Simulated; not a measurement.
# SiO₂: geometry relaxation (part 1 of 2)

SiO₂ (6 atoms in the cell), computed with DFT PBE+D3(BJ), scalar-relativistic, plane waves, PAW, no spin polarisation.

The structure was made by a generator, so it may or may not be a known phase. Figures and captions count atoms from 1; the log counts them from 0 in places.

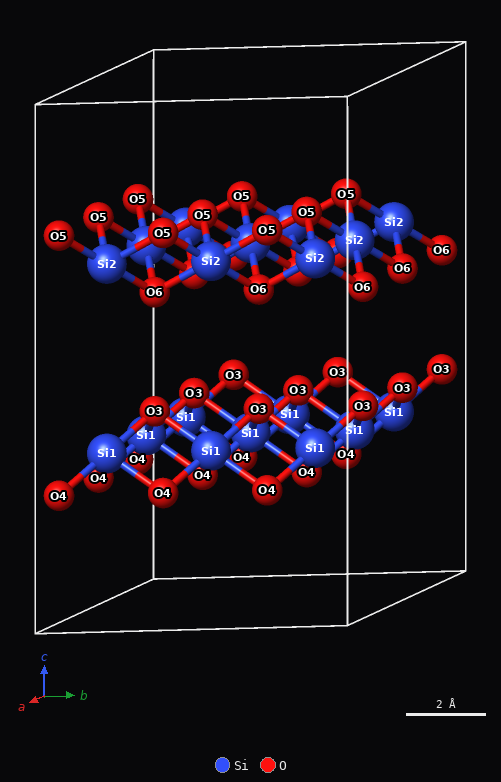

Figure 1. The starting structure (ball-and-stick view of the 3 × 3 repeat of the cell, with the vacuum cut short, seen slightly off an axis; atoms are numbered from 1 in the order of the input). Near neighbours in the crystal (not all of them lie inside the picture): Si has 6 O at 1.80 Å; O has 3 Si at 1.80 Å.

The input
```yaml
crystal:
  lattice:
    - [2.6863228086, -0.0669273618, 0.0]
    - [-1.2853438345, 2.3598094692, 0.0]
    - [0.0, 0.0, 37.22315716]
  atoms:
    - { symbol: Si, position: [0.5000002801, 0.4999997199, 0.2158335671] }
    - { symbol: Si, position: [0.5000002801, 0.4999997199, 0.3483313669] }
    - { symbol: O, position: [0.1666485732, 0.8333514268, 0.2404588395] }
    - { symbol: O, position: [0.8333511467, 0.1666488533, 0.1911774376] }
    - { symbol: O, position: [0.8333511467, 0.1666488533, 0.3729874964] }
    - { symbol: O, position: [0.1666485732, 0.8333514268, 0.3237060944] }
  periodic: [true, true, false]
basis:
  ecutwfc: 420
kpoints:
  mp_grid: { grid: [12, 12, 1] }
hamiltonian:
  xc: pbe
  dispersion: d3bj
scf:
  occupations: { method: fixed }
output:
  forces: true
  stress: true
  eigenvalues: true
  write_density: true
  write_potential: true
  elf: true
  volumetric_format: npy
relax:
  adjacent_minimum: "off"
  f_tol: 0.001
  max_steps: 60
  cell: { stress_2d_tol: 0.005 }
```

Machine: 1 thread of Intel Xeon (Granite Rapids), 128 GiB of memory available, shared host.

Command:
```bash
dft run input.yaml --threads 1 --pin off --max-ram 2560MiB --backend cpu --events-out ev --progress --plain --runs-dir out
```

Log
```
Engine: dft, x86_64-unknown-linux-gnu
Pseudopotentials: kind: paw
Pseudopotential: Si, paw, valence charge 4, recommended cutoff 420 eV (normal), Si.paw
Pseudopotential: O, paw, valence charge 6, recommended cutoff 420 eV (normal), O.paw
Functional definition: PBE
  parameter kappa = 0.804
  parameter beta = 0.06672455060314922
  exchange = pbe_x(kappa = kappa, mu = beta*pi^2/3)
  correlation = pbe_c(beta = beta)
Crystal: 6 atoms, lattice volume = 232.763 Å³
Basis set: ecut = 420 eV, 4631 PW (Γ), exchange–correlation on 36×36×500 points (8 copies of the dense FFT grid, shifted against one another)
Bands: 22, of which v1, the nominal top of the filled ones, is band 16 counted from 1 (15 counted from 0)
Symmetry: 4 space group operations
Space group: Amm2 (ITA 38), of the structure as read, at distance tolerance 6.2e-5 Å
k-points: 43 of 144 (time reversal used)
Non-local potential: Si, projectors of the file, l = 0: 2, l = 1: 2, l = 2: 2
Non-local potential: O, projectors of the file, l = 0: 2, l = 1: 2, l = 2: 1
PAW form: soft (Blöchl's): semilocal exchange-correlation on the pseudo side does not see the compensation charge
PAW one-centre angular grid: Si, 110 points (default); XC on 64 Gauss nodes
PAW one-centre angular grid: O, 110 points (default); XC on 64 Gauss nodes
Initial density: superposition of atomic densities (neutral atoms: chi_scale 0, normalization atom), corrected by the library's trained network
Initial wavefunctions: pseudopotential atomic-orbital guess
Functional: x = pbe(κ = 0.804, μ = 0.2195149727645171), c = pbe(β = 0.06672455060314922)
SCF iter   1: F=—  HF=-3547.172024 eV  |F-HF|=—  |Δ(HF+E_count)|=         —  Δρ=1.55e-3  dr2=1.12e-2  ethr=1.77e-3  ⟨swp⟩=8.4  Hψ=6760  notcnv=0  defer=172
preconditioner: auto → Resta (q_TF=auto, 1.960 Å⁻¹)  ε∞=1.6  [insulator: Δε(μ)=6.464 eV  Ē_g=17.576 eV  n_scr=22 (ndim 8)  ℏωp=13.8 eV  f_vac=0.739  ε∞_Penn≈1.6  vacuum switching on, ρ_ref=2.2e-2 e/Å³]
SCF iter   2: F=—  HF=-3547.172135 eV  |F-HF|=—  |Δ(HF+E_count)|=   1.11e-4  Δρ=1.02e-3  dr2=1.93e-3  ethr=3.50e-5  ⟨swp⟩=4.8  Hψ=3070  notcnv=0  defer=172
SCF iter   3: F=—  HF=-3547.172240 eV  |F-HF|=—  |Δ(HF+E_count)|=   1.05e-4  Δρ=4.69e-4  dr2=4.62e-4  ethr=6.02e-6  ⟨swp⟩=4.1  Hψ=2224  notcnv=0  defer=172
SCF iter   4: F=—  HF=-3547.172400 eV  |F-HF|=—  |Δ(HF+E_count)|=   1.60e-4  Δρ=1.62e-4  dr2=3.01e-5  ethr=1.44e-6  ⟨swp⟩=3.3  Hψ=1766  notcnv=0  defer=172
SCF iter   5: F=—  HF=-3547.172533 eV  |F-HF|=—  |Δ(HF+E_count)|=   1.34e-4  Δρ=2.92e-5  dr2=1.42e-6  ethr=9.42e-8  ⟨swp⟩=3.8  Hψ=2272  notcnv=0  defer=172
SCF iter   6: F=—  HF=-3547.172533 eV  |F-HF|=—  |Δ(HF+E_count)|=   2.10e-7  Δρ=1.15e-5  dr2=1.44e-7  ethr=4.43e-9  ⟨swp⟩=3.6  Hψ=2236  notcnv=0  defer=172
iter 7 did not close the SCF: its close was put off until two iterations running show no level that it waits for move by more than its bar (scf_convergence_deferred on its scf_iter line)
SCF iter   7: F=-3547.172534 eV  HF=-3547.172534 eV  |F-HF|=3.12e-8  |Δ(HF+E_count)|=   3.56e-7  Δρ=1.85e-6  dr2=5.10e-9  ethr=3.13e-10  ⟨swp⟩=38.6  Hψ=16912  notcnv=0
iter 8 did not close the SCF: its close was put off until two iterations running show no level that it waits for move by more than its bar (scf_convergence_deferred on its scf_iter line)
SCF iter   8: F=-3547.172534 eV  HF=-3547.172534 eV  |F-HF|=8.96e-10  |Δ(HF+E_count)|=   3.25e-8  Δρ=4.19e-7  dr2=2.93e-10  ethr=1.59e-11  ⟨swp⟩=16.0  Hψ=9206  notcnv=0
SCF iter   9: F=-3547.172534 eV  HF=-3547.172534 eV  |F-HF|=9.09e-13  |Δ(HF+E_count)|=   1.02e-9  Δρ=1.30e-7  dr2=2.39e-11  ethr=1.00e-12  ⟨swp⟩=11.8  Hψ=8182  notcnv=0
SCF 1 converged in 9 iterations: F = -3547.172534 eV  dr2 = 2.39e-11
  greatest PAW one-centre occupation: 0.866 electrons in one spin orbital (limit 2), on the O atom at site 5 (counted from 0), in its partial waves of l = 0
relax step   1: F+E_penalty+E_count = -3547.17253364 eV  Δ(F+E_penalty+E_count) = +0.000e0 eV  max|allowed force component| = 1.017e-3 eV/Å  Δτ_max = 0.0000 Å  P = +0.007 N/m  Ω = 232.763 Å³  fix = [c, alpha, beta]  reactions: c +0.000 N/m  (9 SCF iters, dr2 threshold 1.00e-7 eV, accepted)
Crystal: 6 atoms, lattice volume = 232.766 Å³
Initial density: handed on by an earlier stage of this run
Initial wavefunctions: those handed on with the density
iter 1 solved again at ethr=2.00e-7 eV; its pass at ethr=3.10e-3 eV (dr2=6.39e-5 eV) is discarded
SCF iter   1: F=—  HF=-3547.172488 eV  |F-HF|=—  |Δ(HF+E_count)|=         —  Δρ=2.77e-4  dr2=7.22e-5  ethr=2.00e-7  ⟨swp⟩=4.0  Hψ=5157  notcnv=0  defer=171
preconditioner: auto → Resta (q_TF=auto, 1.960 Å⁻¹)  ε∞=1.6  [insulator: Δε(μ)=6.467 eV  Ē_g=17.531 eV  n_scr=22 (ndim 8)  ℏωp=13.8 eV  f_vac=0.736  ε∞_Penn≈1.6  vacuum switching on, ρ_ref=2.2e-2 e/Å³]
SCF iter   2: F=—  HF=-3547.172572 eV  |F-HF|=—  |Δ(HF+E_count)|=   8.40e-5  Δρ=1.38e-4  dr2=1.43e-5  ethr=2.00e-7  ⟨swp⟩=2.8  Hψ=1520  notcnv=0  defer=100
SCF iter   3: F=—  HF=-3547.172571 eV  |F-HF|=—  |Δ(HF+E_count)|=   4.85e-7  Δρ=2.27e-5  dr2=4.77e-7  ethr=4.47e-8  ⟨swp⟩=2.5  Hψ=1701  notcnv=0  defer=106
SCF iter   4: F=—  HF=-3547.172530 eV  |F-HF|=—  |Δ(HF+E_count)|=   4.06e-5  Δρ=4.49e-6  dr2=2.08e-8  ethr=1.49e-9  ⟨swp⟩=3.2  Hψ=2052  notcnv=0  defer=107
SCF iter   5: F=—  HF=-3547.172531 eV  |F-HF|=—  |Δ(HF+E_count)|=   7.38e-9  Δρ=3.48e-6  dr2=3.10e-8  ethr=6.49e-11  ⟨swp⟩=3.7  Hψ=2414  notcnv=0  defer=107
SCF iter   6: F=-3547.172530 eV  HF=-3547.172530 eV  |F-HF|=1.20e-10  |Δ(HF+E_count)|=   6.31e-9  Δρ=3.18e-7  dr2=2.27e-10  ethr=1.00e-12  ⟨swp⟩=21.6  Hψ=14402  notcnv=0
SCF 2 converged in 6 iterations: F = -3547.172530 eV  dr2 = 2.27e-10
relax step   2: F+E_penalty+E_count = -3547.17253050 eV  Δ(F+E_penalty+E_count) = +3.145e-6 eV  max|allowed force component| = 8.310e-4 eV/Å  Δτ_max = 0.0023 Å  P = +0.002 N/m  Ω = 232.766 Å³  energy of the carried Pulay correction = -3.834e-6 eV  fix = [c, alpha, beta]  reactions: c -0.000 N/m  (6 SCF iters, dr2 threshold 2.59e-10 eV, accepted)
Crystal: 6 atoms, lattice volume = 232.786 Å³
iter 1 solved again at ethr=1.58e-8 eV; its pass at ethr=3.10e-3 eV (dr2=5.07e-6 eV) is discarded
SCF iter   1: F=—  HF=-3547.172455 eV  |F-HF|=—  |Δ(HF+E_count)|=         —  Δρ=7.71e-5  dr2=5.90e-6  ethr=1.58e-8  ⟨swp⟩=4.0  Hψ=5125  notcnv=0  defer=78
preconditioner: auto → Resta (q_TF=auto, 1.960 Å⁻¹)  ε∞=1.6  [insulator: Δε(μ)=6.466 eV  Ē_g=17.530 eV  n_scr=22 (ndim 8)  ℏωp=13.8 eV  f_vac=0.736  ε∞_Penn≈1.6  vacuum switching on, ρ_ref=2.2e-2 e/Å³]
SCF iter   2: F=—  HF=-3547.172546 eV  |F-HF|=—  |Δ(HF+E_count)|=   9.14e-5  Δρ=3.76e-5  dr2=1.07e-6  ethr=1.58e-8  ⟨swp⟩=2.9  Hψ=1811  notcnv=0  defer=78
SCF iter   3: F=—  HF=-3547.172506 eV  |F-HF|=—  |Δ(HF+E_count)|=   3.98e-5  Δρ=7.80e-6  dr2=6.57e-8  ethr=3.34e-9  ⟨swp⟩=2.6  Hψ=1685  notcnv=0  defer=85
SCF iter   4: F=—  HF=-3547.172506 eV  |F-HF|=—  |Δ(HF+E_count)|=   7.11e-9  Δρ=4.51e-6  dr2=4.21e-8  ethr=2.05e-10  ⟨swp⟩=4.2  Hψ=2523  notcnv=0  defer=85
SCF iter   5: F=—  HF=-3547.172506 eV  |F-HF|=—  |Δ(HF+E_count)|=   1.00e-8  Δρ=5.68e-7  dr2=5.10e-10  ethr=1.32e-10  ⟨swp⟩=3.0  Hψ=1715  notcnv=0  defer=85
iter 6 did not close the SCF: its close was put off until two iterations running show no level that it waits for move by more than its bar (scf_convergence_deferred on its scf_iter line)
SCF iter   6: F=-3547.172506 eV  HF=-3547.172506 eV  |F-HF|=6.05e-11  |Δ(HF+E_count)|=  8.32e-11  Δρ=2.72e-7  dr2=6.38e-11  ethr=1.00e-12  ⟨swp⟩=21.2  Hψ=12709  notcnv=0
iter 7 did not close the SCF: its close was put off until two iterations running show no level that it waits for move by more than its bar (scf_convergence_deferred on its scf_iter line)
SCF iter   7: F=-3547.172506 eV  HF=-3547.172506 eV  |F-HF|=6.46e-11  |Δ(HF+E_count)|=  6.28e-11  Δρ=8.97e-8  dr2=6.48e-12  ethr=1.00e-12  ⟨swp⟩=9.9  Hψ=7119  notcnv=0
SCF iter   8: F=-3547.172506 eV  HF=-3547.172506 eV  |F-HF|=1.23e-10  |Δ(HF+E_count)|=  5.82e-11  Δρ=9.95e-9  dr2=1.09e-13  ethr=1.00e-12  ⟨swp⟩=8.8  Hψ=6581  notcnv=0
SCF 3 converged in 8 iterations: F = -3547.172506 eV  dr2 = 1.09e-13
relax step   3: F+E_penalty+E_count = -3547.17250630 eV  Δ(F+E_penalty+E_count) = +2.420e-5 eV  max|allowed force component| = 2.046e-3 eV/Å  Δτ_max = 0.0007 Å  P = -0.015 N/m  Ω = 232.786 Å³  energy of the carried Pulay correction = -2.822e-5 eV  fix = [c, alpha, beta]  reactions: c -0.000 N/m  (8 SCF iters, accepted)
Crystal: 6 atoms, lattice volume = 232.769 Å³
iter 1 solved again at ethr=1.84e-9 eV; its pass at ethr=3.10e-3 eV (dr2=5.88e-7 eV) is discarded
SCF iter   1: F=—  HF=-3547.172435 eV  |F-HF|=—  |Δ(HF+E_count)|=         —  Δρ=2.53e-5  dr2=6.40e-7  ethr=1.84e-9  ⟨swp⟩=4.2  Hψ=5211  notcnv=0  defer=17
preconditioner: auto → Resta (q_TF=auto, 1.960 Å⁻¹)  ε∞=1.6  [insulator: Δε(μ)=6.467 eV  Ē_g=17.530 eV  n_scr=22 (ndim 8)  ℏωp=13.8 eV  f_vac=0.736  ε∞_Penn≈1.6  vacuum switching on, ρ_ref=2.2e-2 e/Å³]
SCF iter   2: F=—  HF=-3547.172528 eV  |F-HF|=—  |Δ(HF+E_count)|=   9.28e-5  Δρ=1.32e-5  dr2=1.40e-7  ethr=1.84e-9  ⟨swp⟩=3.5  Hψ=1923  notcnv=0  defer=19
SCF iter   3: F=—  HF=-3547.172528 eV  |F-HF|=—  |Δ(HF+E_count)|=   3.09e-8  Δρ=4.65e-6  dr2=5.31e-8  ethr=4.37e-10  ⟨swp⟩=3.5  Hψ=2107  notcnv=0  defer=19
SCF iter   4: F=—  HF=-3547.172528 eV  |F-HF|=—  |Δ(HF+E_count)|=   1.08e-8  Δρ=1.52e-6  dr2=3.58e-9  ethr=1.66e-10  ⟨swp⟩=3.4  Hψ=1931  notcnv=0  defer=19
iter 5 did not close the SCF: its close was put off until two iterations running show no level that it waits for move by more than its bar (scf_convergence_deferred on its scf_iter line)
SCF iter   5: F=-3547.172528 eV  HF=-3547.172528 eV  |F-HF|=2.46e-11  |Δ(HF+E_count)|=  2.16e-10  Δρ=3.05e-7  dr2=1.02e-10  ethr=1.00e-12  ⟨swp⟩=16.5  Hψ=12483  notcnv=0
iter 6 did not close the SCF: its close was put off until two iterations running show no level that it waits for move by more than its bar (scf_convergence_deferred on its scf_iter line)
SCF iter   6: F=-3547.172528 eV  HF=-3547.172528 eV  |F-HF|=4.23e-11  |Δ(HF+E_count)|=  4.73e-11  Δρ=9.07e-8  dr2=7.74e-12  ethr=1.00e-12  ⟨swp⟩=9.6  Hψ=7717  notcnv=0
SCF iter   7: F=-3547.172528 eV  HF=-3547.172528 eV  |F-HF|=3.68e-11  |Δ(HF+E_count)|=  4.50e-11  Δρ=1.72e-8  dr2=3.38e-13  ethr=1.00e-12  ⟨swp⟩=9.2  Hψ=6683  notcnv=0
SCF 4 converged in 7 iterations: F = -3547.172528 eV  dr2 = 3.38e-13
relax step   4: F+E_penalty+E_count = -3547.17252752 eV  Δ(F+E_penalty+E_count) = -2.122e-5 eV  max|allowed force component| = 4.492e-5 eV/Å  Δτ_max = 0.0003 Å  P = -0.001 N/m  Ω = 232.769 Å³  energy of the carried Pulay correction = -7.535e-6 eV  fix = [c, alpha, beta]  reactions: c -0.000 N/m  (7 SCF iters, dr2 threshold 2.62e-10 eV, accepted)
Initial wavefunctions: pseudopotential atomic-orbital guess (no wavefunctions were taken with the density)
iter 1 solved again at ethr=7.19e-7 eV; its pass at ethr=3.10e-3 eV (dr2=2.30e-4 eV) is discarded
SCF iter   1: F=—  HF=-3547.172488 eV  |F-HF|=—  |Δ(HF+E_count)|=         —  Δρ=2.57e-6  dr2=1.30e-8  ethr=7.19e-7  ⟨swp⟩=5.8  Hψ=10848  notcnv=0  defer=172
eigensolver tolerance schedule: the retry pair's looser diagonalisation over-reported the residual by 17646.94 of it (diagonalisation noise at an unbounded share of the residual, at the tolerance the schedule requests for it); recorded, not acted on — ethr = c·dr2/N_el stays at c = 1.0e-1
preconditioner: auto → Resta (q_TF=auto, 1.960 Å⁻¹)  ε∞=1.6  [insulator: Δε(μ)=6.467 eV  Ē_g=17.615 eV  n_scr=22 (ndim 8)  ℏωp=13.8 eV  f_vac=0.736  ε∞_Penn≈1.6  vacuum switching on, ρ_ref=2.3e-2 e/Å³]
SCF iter   2: F=—  HF=-3547.172552 eV  |F-HF|=—  |Δ(HF+E_count)|=   6.37e-5  Δρ=1.34e-6  dr2=5.52e-9  ethr=4.07e-11  ⟨swp⟩=6.8  Hψ=4349  notcnv=0  defer=172
SCF iter   3: F=—  HF=-3547.172552 eV  |F-HF|=—  |Δ(HF+E_count)|=   1.36e-9  Δρ=8.30e-7  dr2=1.68e-9  ethr=1.73e-11  ⟨swp⟩=2.6  Hψ=1421  notcnv=0  defer=172
SCF iter   4: F=—  HF=-3547.172552 eV  |F-HF|=—  |Δ(HF+E_count)|=   1.01e-9  Δρ=5.38e-7  dr2=7.26e-10  ethr=5.26e-12  ⟨swp⟩=2.3  Hψ=1425  notcnv=0  defer=172
SCF iter   5: F=—  HF=-3547.172552 eV  |F-HF|=—  |Δ(HF+E_count)|=  6.98e-10  Δρ=2.21e-7  dr2=7.26e-11  ethr=2.27e-12  ⟨swp⟩=3.2  Hψ=2056  notcnv=0  defer=172
SCF iter   6: F=—  HF=-3547.172552 eV  |F-HF|=—  |Δ(HF+E_count)|=  1.38e-10  Δρ=2.09e-7  dr2=1.28e-10  ethr=2.27e-13 (applied; sched 1.00e-12)  ⟨swp⟩=2.3  Hψ=1517  notcnv=0  defer=172
SCF iter   7: F=—  HF=-3547.172552 eV  |F-HF|=—  |Δ(HF+E_count)|=  9.96e-11  Δρ=9.79e-8  dr2=2.02e-11  ethr=3.99e-13 (applied; sched 1.00e-12)  ⟨swp⟩=3.2  Hψ=1798  notcnv=0  defer=172
SCF iter   8: F=—  HF=-3547.172552 eV  |F-HF|=—  |Δ(HF+E_count)|=  5.00e-12  Δρ=5.94e-8  dr2=6.64e-12  ethr=6.31e-14 (applied; sched 1.00e-12)  ⟨swp⟩=2.9  Hψ=1745  notcnv=0  defer=172
SCF iter   9: F=—  HF=-3547.172552 eV  |F-HF|=—  |Δ(HF+E_count)|=  2.46e-11  Δρ=3.59e-8  dr2=2.98e-12  ethr=2.07e-14 (applied; sched 1.00e-12)  ⟨swp⟩=2.3  Hψ=1453  notcnv=0  defer=172
SCF iter  10: F=-3547.172552 eV  HF=-3547.172552 eV  |F-HF|=1.50e-11  |Δ(HF+E_count)|=  5.46e-12  Δρ=1.17e-9  dr2=2.49e-15  ethr=1.00e-12  ⟨swp⟩=29.3  Hψ=12775  notcnv=0
SCF 5 converged in 10 iterations: F = -3547.172552 eV  dr2 = 2.49e-15
relax step   5: F+E_penalty+E_count = -3547.17255181 eV  Δ(F+E_penalty+E_count) = -2.429e-5 eV  max|allowed force component| = 4.164e-5 eV/Å  Δτ_max = 0.0000 Å  P = -0.000 N/m  Ω = 232.769 Å³  fix = [c, alpha, beta]  reactions: c -0.000 N/m  stress off target by 8.20e-4 N/m on what of the cell is left free  SCF on the basis re-selected at this cell (its energy is not comparable with the rows above)  (10 SCF iters)
```

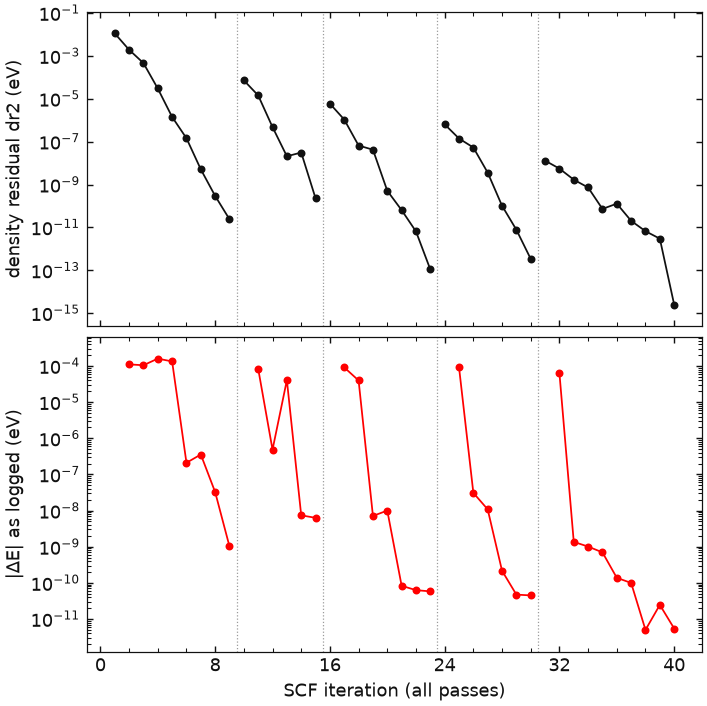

Figure 2. Convergence of the self-consistent field: density residual dr2 and size of the energy change against the SCF iteration. The dotted lines part the SCF passes of the relaxation: geometry steps, rejected trials and re-solves on a re-selected basis. The 5 passes take 6 to 10 iterations each, 40 in all.

The PBE+D3(BJ) cell relaxation behind this (6 atoms in its input) took 83 s on one thread of Intel Xeon 6975P-C (Granite Rapids). The machine was shared, so the time is rough. The program was a development build.
